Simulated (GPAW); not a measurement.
**TiO2 (Rutile): optical spectrum from first principles**

Aim: the dielectric function of TiO2 (Rutile), and the optical constants that follow from it.

Program: GPAW 26.7.0. Level of theory: DFT, PBE, plane-wave PAW (GPAW data sets), scalar-relativistic, RPA, optical limit. Results are calculated unless marked as measured.

### 1. Starting point

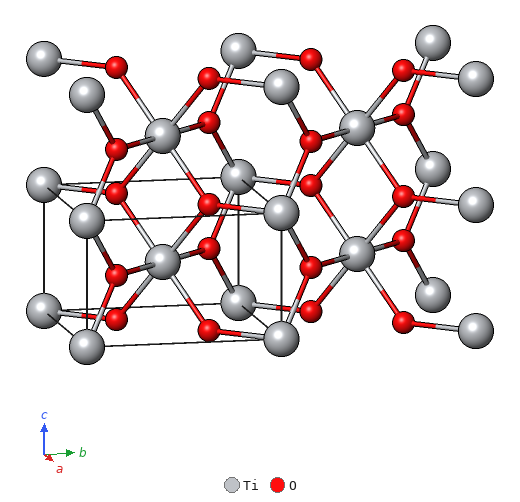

The cell as given, slightly off an axis (titanium light grey, oxygen red). 1×2×2 cells are drawn. Some periodic images of atoms are drawn too.

Coordinates:

```
Ti O
1.0
     4.59220    0.00000    0.00000
     0.00000    4.59220    0.00000
     0.00000    0.00000    2.95740
Ti O
2 4
Direct
  0.50000 0.50000 0.50000
  0.00000 0.00000 0.00000
  0.80496 0.19504 0.50000
  0.69504 0.69504 0.00000
  0.19504 0.80496 0.50000
  0.30496 0.30496 0.00000
```

### 2. Ground state

The self-consistent density comes first; it also tells whether there is a gap, which decides the occupations and the need for a Drude term.

This step: DFT, PBE, plane-wave PAW (GPAW data sets), scalar-relativistic, ground state (GPAW 26.7.0).

File gs.py:

```python
from ase import Atoms
from ase.dft.bandgap import bandgap
from gpaw import GPAW, PW, FermiDirac

atoms = Atoms(['Ti', 'Ti', 'O', 'O', 'O', 'O'],
              cell=[[4.592200000000, 0.000000000000, 0.000000000000],
                    [0.000000000000, 4.592200000000, 0.000000000000],
                    [0.000000000000, 0.000000000000, 2.957400000000]],
              scaled_positions=[[0.500000000000, 0.500000000000, 0.500000000000],
                                [0.000000000000, 0.000000000000, 0.000000000000],
                                [0.804960000000, 0.195040000000, 0.500000000000],
                                [0.695040000000, 0.695040000000, 0.000000000000],
                                [0.195040000000, 0.804960000000, 0.500000000000],
                                [0.304960000000, 0.304960000000, 0.000000000000]],
              pbc=[True, True, True])
atoms.calc = GPAW(mode=PW(500), xc='PBE', kpts={'size': (5, 5, 8), 'gamma': True},
                  occupations=FermiDirac(0.05), maxiter=150, txt='gs.txt')
print('energy (eV)', atoms.get_potential_energy())
print('Fermi level (eV)', atoms.calc.get_fermi_level())
print('valence electrons', atoms.calc.get_number_of_electrons())
print('gap (eV)', bandgap(atoms.calc, output=None)[0])
print('direct gap (eV)', bandgap(atoms.calc, direct=True, output=None)[0])
atoms.calc.write('gs.gpw')
```

Started as:

```
OMP_NUM_THREADS=1 python gs.py
```

Numbers of over 12 decimals in the logs are rounded to 6 here.

The program printed:

```text
__  _  _
 | _ |_)|_||  |
 |__||  | ||/\| - 26.7.0

Versions:
  Python: 3.12.14
  ASE:    3.29.0
  Numpy:  2.5.5
  Scipy:  1.18.1
  Libxc:  7.0.0

Input parameters:
  mode=PW(ecut=500.0),
  kpts=MonkhorstPack(size=(5, 5, 8), gamma=True),
  maxiter=150,
  occupations=Occupations(name='fermi-dirac', width=0.05, fixmagmom=False),
  xc=XC(name='PBE')

Diagonalizing LCAO Hamiltonian
Converting LCAO to pw mode
    .----------.
   /|          |
  / |          |
 *  | O Ti     |
 |  .-----O----.
 | /       O  /
 |/  O       /
 Ti---------*

Atoms  # Å, Bohr magnetons
|   | symbol |        x |        y |        z |    initial magnetic moments |
| 0 |     Ti | 2.296100 | 2.296100 | 1.478700 | ( 0.0000,  0.0000,  0.0000) |
| 1 |     Ti | 0.000000 | 0.000000 | 0.000000 | ( 0.0000,  0.0000,  0.0000) |
| 2 |      O | 3.696537 | 0.895663 | 1.478700 | ( 0.0000,  0.0000,  0.0000) |
| 3 |      O | 3.191763 | 3.191763 | 0.000000 | ( 0.0000,  0.0000,  0.0000) |
| 4 |      O | 0.895663 | 3.696537 | 1.478700 | ( 0.0000,  0.0000,  0.0000) |
| 5 |      O | 1.400437 | 1.400437 | 0.000000 | ( 0.0000,  0.0000,  0.0000) |

Unit cell  # Å
| periodic |        x |        y |        z |  lengths |    angles |
|      yes | 4.592200 | 0.000000 | 0.000000 | 4.592200 | 90.000000 |
|      yes | 0.000000 | 4.592200 | 0.000000 | 4.592200 | 90.000000 |
|      yes | 0.000000 | 0.000000 | 2.957400 | 2.957400 | 90.000000 |

Number of symmetries: 8
Symmetry operations  # r_c * U_cc + t_c -> r_c
|   | kind |            matrix            |
| 0 |  E   |  1, 0, 0,  0, 1, 0,  0, 0, 1 |
| 1 |  σ   |  1, 0, 0,  0, 1, 0,  0, 0,-1 |
| 2 |  σ   |  0, 1, 0,  1, 0, 0,  0, 0, 1 |
| 3 |  C2  |  0, 1, 0,  1, 0, 0,  0, 0,-1 |
| 4 |  σ   |  0,-1, 0, -1, 0, 0,  0, 0, 1 |
| 5 |  C2  |  0,-1, 0, -1, 0, 0,  0, 0,-1 |
| 6 |  C2  | -1, 0, 0,  0,-1, 0,  0, 0, 1 |
| 7 |  i   | -1, 0, 0,  0,-1, 0,  0, 0,-1 |

BZ-sampling:
  Number of BZ points: 200
  Number of IBZ points: 45

  Monkhorst-Pack size: [5, 5, 8]
  Monkhorst-Pack shift: [0.0, 0.0, 0.0625]

K-points  # in reciprocal-cell coordinates
|     |                                coordinates |     weight |
|   0 | (  0.00000000,   0.00000000,   0.00000000) | 0.00500000 |
|   1 | (  0.00000000,   0.00000000,   0.12500000) | 0.01000000 |
|   2 | (  0.00000000,   0.00000000,   0.25000000) | 0.01000000 |
|   3 | (  0.00000000,   0.00000000,   0.37500000) | 0.01000000 |
|   4 | (  0.00000000,   0.00000000,   0.50000000) | 0.00500000 |
|   5 | (  0.20000000,  -0.20000000,   0.00000000) | 0.01000000 |
|   6 | (  0.20000000,  -0.20000000,   0.12500000) | 0.02000000 |
|   7 | (  0.20000000,  -0.20000000,   0.25000000) | 0.02000000 |
|   8 | (  0.20000000,  -0.20000000,   0.37500000) | 0.02000000 |
|   9 | (  0.20000000,  -0.20000000,   0.50000000) | 0.01000000 |
| ... |                                            |            |
|  44 | (  0.40000000,   0.40000000,   0.50000000) | 0.01000000 |

Plane wave coefficients: 1598
Cutoff: 500.0 eV

Spin-components: 1 (collinear spins)
Bands:           33
Projectors:      32
Spin-degeneracy: 2
Datatype:        complex128

Parallelization:
  kpt:    1
  domain: 1
  band:   1

Density:
  Valence electrons: 48.0
  Components: 1
  Grid points: [24 24 16]
  Charge: 0.0  # |e|

Potential:
  Grid points: [24 24 16]

species:
  Ti:
    name:    Titanium
    id:
    Z:       22.0
    valence: 12
    core:    10
    charge:  0.0  # [|e|]
    compensation charges:
      type: gauss
      rc: 0.38  # [Å]
      lmax: 2
    cutoffs:
      filter: 2.23  # [Å]
      core: 1.02  # [Å]
    projectors
    | kind |    occ | energy [eV] | rcut [Å] |
    |   3s |  2.000 |     -62.623 |    1.270 |
    |   4s |  2.000 |      -4.466 |    1.270 |
    |   3p |  6.000 |     -38.862 |    1.058 |
    |   4p |  0.000 |      -1.466 |    1.058 |
    |   3d |  2.000 |      -4.258 |    1.058 |
    |    d |        |      22.953 |    1.058 |

    Using partial waves for Ti as LCAO basis

  O:
    name:    Oxygen
    id:
    Z:       8.0
    valence: 6
    core:    2
    charge:  0.0  # [|e|]
    compensation charges:
      type: gauss
      rc: 0.21  # [Å]
      lmax: 2
    cutoffs:
      filter: 1.17  # [Å]
      core: 0.83  # [Å]
    projectors
    | kind |    occ | energy [eV] | rcut [Å] |
    |   2s |  2.000 |     -23.961 |    0.688 |
    |   2p |  4.000 |      -9.029 |    0.598 |
    |    s |        |       3.251 |    0.688 |
    |    p |        |      18.182 |    0.598 |
    |    d |        |       0.000 |    0.619 |

    Using partial waves for O as LCAO basis

Reference energy: -54611.437768  # eV

eigensolver:
  PPCG
  Converge bands: occupied
  niter=2

density mixing:
  MSR1-Mixer
  Pratt-step length: 0.05
  Maximum mixing coefficient: 0.75
  Old densities: 10
  SVD Regularization: 0.005
  Good broyden scale: 1.0
  Trust region scale: 1.0
  Backstep threshold: 4.0
  History deletion threshold: 6.0
  Fourier metric: weight=20.0, sigma=0.015

occupation numbers:
  Fermi-Dirac:
    width: 0.0500  # eV

poisson solver:
  ecut: 4000.0  # eV

xc functional:
  name: PBE with 2 nearest neighbor stencil

convergence criteria:
- Maximum [total energy] change in last 3 cyles: 0.0005 eV / valence electron
- Maximum integral of absolute [dens]ity change: 0.0001 electrons / valence electron
- Maximum integral of absolute [eigenst]ate change: 4e-08 eV^2 / valence electron
maximum number of iterations: 150

SCF iterations
|iter     |      energy | eigst |  dens |
|iter:   1||  -59.208971 | -0.35 |       |
|iter:   2||  -56.326387 | -1.48 | -0.79 |
|iter:   3||  -50.970027 | +0.09 | -0.85 |
|iter:   4||  -50.454720 | -0.98 | -1.31 |
|iter:   5||  -50.425879 | -1.85 | -1.57 |
|iter:   6||  -50.417068 | -3.16 | -2.02 |
|iter:   7||  -50.416444c| -3.79 | -2.73 |
|iter:   8||  -50.416488c| -5.03 | -3.31 |
|iter:   9||  -50.416444c| -5.47 | -3.45 |
|iter:  10||  -50.416447c| -6.77 | -4.03c|
|iter:  11||  -50.416447c| -7.33 | -4.50c|
|iter:  12||  -50.416447c| -7.65c| -4.90c|

Converged in 12 steps
SCF loop duration: 28.850 s (2.404 s/step)
Energy contributions relative to reference atoms: (reference = -54611.437768)

Energy contributions:
  Kinetic:          50.442298
  Coulomb:         -57.755230
  Zero:              0.451155
  External:          0.000000
  Xc:              -43.554670
  Entropy:          -0.000000
  Spinorbit:         0.000000
  ----------------------------
  Free energy:     -50.416447
  Extrapolated:    -50.416447

dipole moment: (-14.810615, -14.810615, -26.170882)  # |e|*Ang

Fermi level: 6.572
Eigenvalues  # (at kpt = [0.000, 0.000, 0.000])
| band index |      eig [eV] | occ [0-2] |
|          0 |       -51.189 |     2.000 |
|        ... |               |           |
|         16 |         1.840 |     2.000 |
|         17 |         3.114 |     2.000 |
|         18 |         3.114 |     2.000 |
|         19 |         3.676 |     2.000 |
|         20 |         4.985 |     2.000 |
|         21 |         5.244 |     2.000 |
|         22 |         5.244 |     2.000 |
|         23 |         5.683 |     2.000 |
|         24 |         7.570 |     0.000 |
|         25 |         7.875 |     0.000 |
|         26 |         8.103 |     0.000 |
|         27 |         8.193 |     0.000 |
|         28 |         8.193 |     0.000 |
|         29 |        10.080 |     0.000 |
|         30 |        10.268 |     0.000 |
|         31 |        12.335 |     0.000 |
|         32 |        13.480 |     0.000 |

Gap: 1.886 eV
Transition (v -> c):
  (s=0, k=0, n=23, [0.00, 0.00, 0.00]) -> (s=0, k=0, n=24, [0.00, 0.00, 0.00])
No difference between direct/indirect transitions

--- standard output ---
energy (eV) -50.416447
Fermi level (eV) 6.572497
valence electrons 48.0
gap (eV) 1.886423
direct gap (eV) 1.886423
```

Elapsed: 34 s, on 1 thread of Intel Xeon Platinum 8375C at 2.90GHz (Ice Lake), shared host; peak memory 0.2 GiB.

Read-outs, printed or worked out from the files:

| Item | Value |
| --- | --- |
| energy | -50.4164 eV |
| Fermi energy | 6.572 eV |
| gap on the k-mesh | 1.886 eV |
| direct gap on the mesh | 1.886 eV |
| electrons | 48 |

There is a gap, 1.89 eV on this mesh (points off the mesh can give less), so no carriers' term is needed.

### 3. Bands for the response

At the fixed density, many empty bands are solved on the mesh of the response, since the spectrum sums over them.

This step: DFT, PBE, plane-wave PAW (GPAW data sets), scalar-relativistic, bands at fixed density (GPAW 26.7.0).

File nscf.py:

```python
from ase.dft.bandgap import bandgap
from gpaw import GPAW, FermiDirac

calc = GPAW('gs.gpw').fixed_density(kpts={'size': (6, 6, 10), 'gamma': True}, nbands=60, convergence={'bands': 54},
                                    occupations=FermiDirac(0.001), txt='nscf.txt')
print('gap (eV)', bandgap(calc, output=None)[0])
print('direct gap (eV)', bandgap(calc, direct=True, output=None)[0])
print('top band over the Fermi level (eV)', min(calc.get_eigenvalues(kpt=k)[53] for k in range(len(calc.get_ibz_k_points()))) - calc.get_fermi_level())
calc.write('full.gpw', mode='all')
```

Started as:

```
OMP_NUM_THREADS=1 python nscf.py
```

The program printed:

```text
Diagonalizing LCAO Hamiltonian
Converting LCAO to pw mode
convergence criteria:
- Maximum integral of absolute [eigenst]ate change: 4e-08 eV^2 / valence electron
maximum number of iterations: 150

SCF iterations
|iter     |      energy | eigst |  dens |
|iter:   1||             | +2.69 |       |
|iter:   2||             | +1.54 |       |
|iter:   3||             | +0.24 |       |
|iter:   4||             | -0.98 |       |
|iter:   5||             | -2.04 |       |
|iter:   6||             | -3.10 |       |
|iter:   7||             | -4.12 |       |
|iter:   8||             | -5.19 |       |
|iter:   9||             | -6.22 |       |
|iter:  10||             | -7.14 |       |
|iter:  11||             | -7.86c|       |
SCF steps: 11
  __  _  _
 | _ |_)|_||  |
 |__||  | ||/\| - 26.7.0

Versions:
  Python: 3.12.14
  ASE:    3.29.0
  Numpy:  2.5.5
  Scipy:  1.18.1
  Libxc:  7.0.0

Input parameters:
  mode=PW(ecut=500.0),
  convergence={'bands': 54},
  gpts=array([24, 24, 16]),
  kpts=MonkhorstPack(size=(6, 6, 10), gamma=True),
  maxiter=150,
  nbands=60,
  occupations=Occupations(name='fermi-dirac', width=0.001, fixmagmom=False),
  parallel={},
  xc=XC(name='PBE')

--- standard output ---
gap (eV) 1.886423
direct gap (eV) 1.886423
top band over the Fermi level (eV) 25.292348
```

It took 83 s on 1 thread; peak memory 0.32 GiB.

### 4. Dielectric function, RPA

Local fields let the induced charge screen the field inside the cell, which as a rule lowers ε, most along directions where the density is uneven.

This step: DFT, PBE, plane-wave PAW (GPAW data sets), scalar-relativistic, RPA, optical limit (GPAW 26.7.0).

File df.py:

```python
from gpaw.response.df import DielectricFunction

df = DielectricFunction('full.gpw', frequencies={'type': 'nonlinear', 'domega0': 0.03, 'omega2': 8},
                        ecut=50,
                        eta=0.15,
                        nbands=54,
                        txt='df.txt')
for direction in ['x', 'z']:
    df.get_dielectric_function(xc='RPA', direction=direction, filename=f'df_{direction}.csv')
```

Started as:

```
OMP_NUM_THREADS=1 python df.py
```

The program printed:

```text
Using integrator: PointIntegrator
NonLinearFrequencyDescriptor(from 0.000 to 86.247 eV, 527 points)
Nonperiodic BCs:  [False False False]
Using integrator: PointIntegrator
NonLinearFrequencyDescriptor(from 0.000 to 86.247 eV, 527 points)
Nonperiodic BCs:  [False False False]

Calculating chi0 body with:
    Ground state adapter containing:
    Number of spins: 1
    Number of kpoints: 360
    Number of irreducible kpoints: 78
    Number of completely occupied states: 24
    Number of partially occupied states: 24

    Linear response parametrization:
    q_c: [0.0, 0.0, 0.0]
    Number of frequency points: 527
    Planewave cutoff: 50.0
    Number of bands: 54
    Number of planewaves: 47
    Broadening (eta): 0.15

Integrating chi0 body.

Symmetries of q_c:
    Direct symmetries (Uq -> q): 8
    Indirect symmetries (TUq -> q): 0
In total 8 allowed symmetries.

78 groups of equivalent kpoints. 78.333333% reduction.

Integral kind: spectral function

Calculating chi0 optical extensions with:
    Ground state adapter containing:
    Number of spins: 1
    Number of kpoints: 360
    Number of irreducible kpoints: 78
    Number of completely occupied states: 24
    Number of partially occupied states: 24

    Linear response parametrization:
    Number of frequency points: 527
    Planewave cutoff: 50.0
    Number of bands: 54
    Number of planewaves: 47
    Broadening (eta): 0.15
Integrating chi0 head and wings.

Symmetries of q_c:
    Direct symmetries (Uq -> q): 8
    Indirect symmetries (TUq -> q): 0
In total 8 allowed symmetries.

78 groups of equivalent kpoints. 78.333333% reduction.

Integral kind: spectral function wings
```

It took 20 s on 1 thread; peak memory 0.29 GiB.

Numbers from this step:

```
electronic dielectric constant ε∞, mean over x, y and z (by symmetry where fewer were run) : 6.974
```

Some rows of df_x.csv (energy; Re and Im without local fields; Re and Im with them):

```text
0.000000, 6.747344, 0.000000, 6.552764, 0.000000
0.429336, 6.800892, 0.038262, 6.603536, 0.036263
0.878195, 6.982545, 0.086464, 6.775569, 0.081794
1.347938, 7.357171, 0.162224, 7.129371, 0.152867
1.840057, 8.100642, 0.328320, 7.827613, 0.306798
2.356191, 9.722238, 0.987929, 9.341559, 0.907038
2.898142, 11.493780, 6.369854, 11.087693, 5.850093
3.467895, 6.481248, 8.012190, 6.730387, 7.369070
4.067647, 3.765464, 7.481673, 4.116855, 7.386030
4.699832, 1.461174, 6.529746, 1.668139, 6.673180
5.367152, 1.423855, 3.667146, 1.326443, 3.883079
6.072622, 2.824453, 3.322927, 2.452835, 3.375360
6.819608, 3.371766, 4.817847, 3.174115, 4.550387
7.611886, 0.609271, 6.068517, 0.763015, 5.793015
8.453705, -1.393879, 3.377332, -1.073927, 3.612321
9.349861, -0.323458, 1.813112, -0.250627, 1.991119
10.305790, 0.211123, 1.298120, 0.048267, 1.436375
11.327680, 0.843916, 1.007880, 0.605441, 1.131456
12.422601, 1.144457, 1.190729, 0.872394, 1.107288
13.598673, 0.570512, 1.451012, 0.405435, 1.254567
```

The Im ε has structure finer than the step of the table below, so its rows give means over 1 eV, whole bins alone (the curve runs from 0 to 14.0 eV). Peaks (eV: height): E ∥ x 3.9: 7.64, 7.6: 5.80; E ∥ z 3.8: 10.5, 7.4: 11.4.

Sum at mesh points, not converged in k; values under the direct gap are tails of Lorentzian lines. The Im ε by photon energy; means over each step:

| photon energy (eV) | E ∥ x | E ∥ z |
| --- | --- | --- |
| 1 | 0.103 | 0.131 |
| 2 | 0.523 | 0.704 |
| 3 | 5.40 | 6.79 |
| 4 | 7.24 | 9.17 |
| 5 | 5.37 | 5.02 |
| 6 | 3.53 | 4.79 |
| 7 | 4.84 | 7.54 |
| 8 | 4.86 | 7.81 |
| 9 | 2.37 | 3.87 |
| 10 | 1.64 | 1.73 |
| 11 | 1.26 | 0.888 |
| 12 | 1.19 | 0.593 |
| 13 | 1.43 | 0.778 |

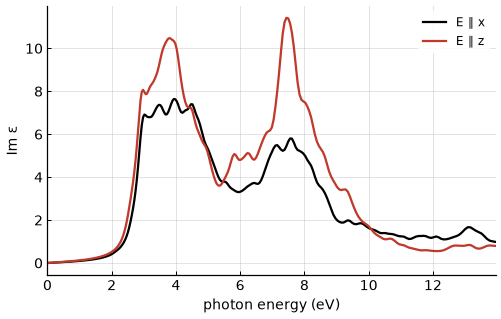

Im ε, plotted against photon energy.

Sum at mesh points, not converged in k. Reflectivity at normal incidence against photon energy; read off at these points:

| photon energy (eV) | E ∥ x (%) | E ∥ z (%) |
| --- | --- | --- |
| 0.00 | 19.2 | 22.4 |
| 0.50 | 19.4 | 22.6 |
| 1.00 | 20.0 | 23.2 |
| 1.50 | 21.1 | 24.5 |
| 2.00 | 23.3 | 26.9 |
| 2.50 | 27.4 | 31.6 |
| 2.94 | 32.8 | 35.7 |
| 3.00 | 32.4 | 35.0 |
| 3.50 | 30.9 | 35.5 |
| 4.00 | 31.1 | 37.4 |
| 4.50 | 31.6 | 31.7 |
| 5.00 | 27.9 | 25.8 |
| 5.50 | 20.4 | 19.8 |
| 6.00 | 17.2 | 23.0 |
| 6.50 | 18.8 | 23.6 |
| 7.00 | 24.8 | 28.1 |
| 7.50 | 28.4 | 42.7 |
| 8.00 | 32.8 | 44.0 |
| 8.50 | 34.5 | 46.8 |
| 8.77 | 37.0 | 49.3 |
| 9.00 | 32.2 | 47.9 |
| 9.50 | 22.9 | 52.2 |
| 9.68 | 20.4 | 53.6 |
| 10.00 | 20.1 | 52.3 |
| 10.50 | 14.7 | 48.6 |
| 11.00 | 11.3 | 44.3 |
| 11.50 | 8.30 | 34.0 |
| 12.00 | 7.46 | 15.9 |
| 12.50 | 5.98 | 5.94 |
| 13.00 | 8.85 | 6.05 |
| 13.25 | 11.3 | 6.31 |
| 13.50 | 11.3 | 3.53 |

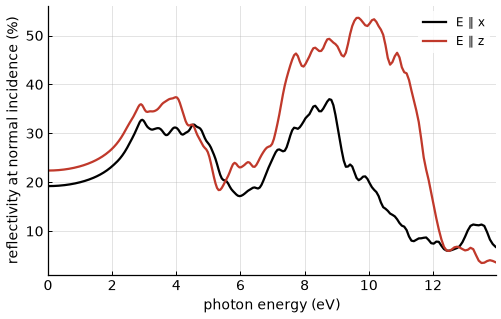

Reflectivity at normal incidence against photon energy.

The loss function −Im 1/ε at q → 0 has structure finer than the step of the table below, so its rows give means over 1 eV, whole bins alone (the curve runs from 0 to 14.0 eV). Peaks (eV: height): E ∥ x 11.2: 0.756, 13.7: 0.776; E ∥ z 11.9: 1.75.

Sum at mesh points, not converged in k; values under the direct gap are tails of Lorentzian lines. The loss function −Im 1/ε at q → 0 by energy loss; means over each step:

| energy loss (eV) | E ∥ x | E ∥ z |
| --- | --- | --- |
| 1 | 0.00212 | 0.00189 |
| 2 | 0.00688 | 0.00612 |
| 3 | 0.0451 | 0.0387 |
| 4 | 0.0973 | 0.0923 |
| 5 | 0.181 | 0.164 |
| 6 | 0.203 | 0.127 |
| 7 | 0.160 | 0.0961 |
| 8 | 0.203 | 0.120 |
| 9 | 0.400 | 0.176 |
| 10 | 0.613 | 0.262 |
| 11 | 0.713 | 0.660 |
| 12 | 0.612 | 1.45 |
| 13 | 0.510 | 0.851 |

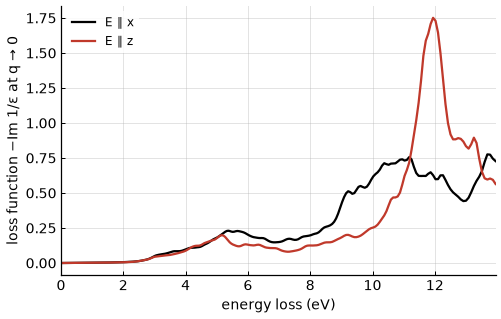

Loss function −Im 1/ε at q → 0, plotted against energy loss.

The Im ε, E ∥ x has structure finer than the step of the table below, so its rows give means over 1 eV, whole bins alone (the curve runs from 0 to 14.0 eV). Peaks (eV: height): without local fields 3.5: 8.01, 7.6: 6.08; with local fields 3.9: 7.64, 7.6: 5.80.

Sum at mesh points, not converged in k; values under the direct gap are tails of Lorentzian lines. The Im ε, E ∥ x by photon energy; means over each step:

| photon energy (eV) | without local fields | with local fields |
| --- | --- | --- |
| 1 | 0.109 | 0.103 |
| 2 | 0.566 | 0.523 |
| 3 | 5.89 | 5.40 |
| 4 | 7.42 | 7.24 |
| 5 | 5.18 | 5.37 |
| 6 | 3.50 | 3.53 |
| 7 | 5.17 | 4.84 |
| 8 | 4.99 | 4.86 |
| 9 | 2.18 | 2.37 |
| 10 | 1.43 | 1.64 |
| 11 | 1.11 | 1.26 |
| 12 | 1.22 | 1.19 |
| 13 | 1.60 | 1.43 |

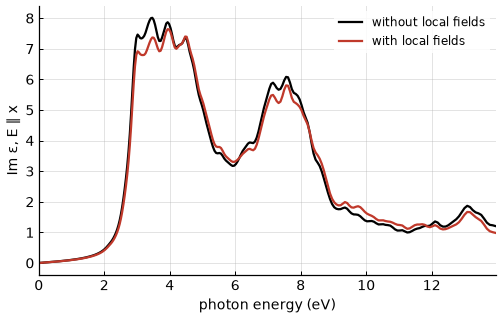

Im ε, E ∥ x against photon energy.

From ε follow the optical constants at some laser and lamp lines:

| wavelength (nm) | n x | k x | R (%) x | 1/α x | n z | k z | R (%) z | 1/α z |
| --- | --- | --- | --- | --- | --- | --- | --- | --- |
| 633 | 2.84 | 0.067 | 23.0 | 754 nm | 3.13 | 0.077 | 26.6 | 658 nm |
| 532 | 3.04 | 0.140 | 25.6 | 303 nm | 3.38 | 0.173 | 29.7 | 244 nm |
| 450 | 3.41 | 0.515 | 30.8 | 69 nm | 3.73 | 0.670 | 34.6 | 53 nm |
| 405 | 3.17 | 1.086 | 31.7 | 30 nm | 3.42 | 1.149 | 34.4 | 28 nm |
| 365 | 2.95 | 1.226 | 31.0 | 24 nm | 3.29 | 1.336 | 34.8 | 22 nm |
| 308 | 2.56 | 1.474 | 31.0 | 17 nm | 2.62 | 1.899 | 37.3 | 13 nm |
| 248 | 1.81 | 1.465 | 27.9 | 13 nm | 1.88 | 1.357 | 25.8 | 15 nm |

Below the direct gap, k and the depth come from the tails of the Lorentzian lines, not from transitions.

Rows near the edge hang on the gap, which this functional as a rule makes too small, and phonon-assisted absorption is left out.

### 5. Results

```json
{"electronic dielectric constant ε∞, mean over x, y and z (by symmetry where fewer were run) (RPA)": "6.97"}
```

**Reading.** At this level (PBE, RPA) TiO2 has a mean ε∞ = 6.97 and n = 2.60 at 1550 nm (E ∥ x). On the mesh the gap is 1.89 eV and the least direct gap 1.89 eV. Local fields change the static value along x from 6.75 to 6.55 (-3 %). The static values by axis are 6.55 (x), 7.82 (z). Excitons and phonon-assisted transitions are missing; PBE gaps are as a rule too small, which pulls the onset down and ε∞ up. In this version of GPAW the matrix elements of the optical limit are incomplete, which can lower ε − 1 by up to a tenth where first-row anions or d states rule, and shift it by more in d metals. The sum runs over mesh points 0.23 Å⁻¹ apart with no interpolation, so peaks are partly noise of the mesh and static values carry its error.

[Machine, clock and banner lines and Python warnings are left out of the logs.]

[Logs are printed without paths, hosts, clocks, repeated set-up lines and the standing remarks that a program may print on its own settings, such as how far it seeks lower states.]

[Hosts, paths, dates, database ids (printed as entryN), source tags and the programs' standing remarks are cut or masked in the printed files.]
